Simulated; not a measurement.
# Counting the atoms in a cell of MgH₂

MgH₂ in the tetragonal space group P4₂/nmc, with a = 3.317 Å and c = 5.111 Å. Cell and atoms were relaxed with PBEsol.

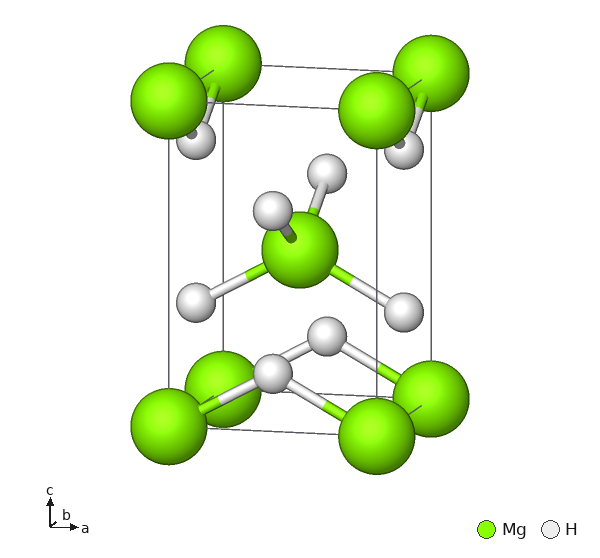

The picture shows more atoms than one cell owns: a corner is shared by eight cells, an edge by four and a face by two. That gives:

| element | place | drawn | share of each | atoms |
| --- | --- | --- | --- | --- |
| Mg | at a corner | 8 | 1/8 | 1 |
| Mg | inside | 1 | 1 | 1 |
| H | on a face | 8 | 1/2 | 4 |

So the cell holds 2 Mg and 4 H, which is two formula units of MgH₂.

Its volume is 56.21 Å³ and the atoms in it weigh 52.64 u, so the density is 52.64 × 1.6605 / 56.21 = 1.56 g/cm³.

The structure is taken as given: this run doesn't tell whether it is the form that the compound takes at room conditions.

Measured cost: 5.4 s on 4 threads of Arm Neoverse V2, shared host (cell relaxation, PBEsol, MgH2, 6 atoms, k-mesh 8×8×6, cutoff 1142.9 eV).
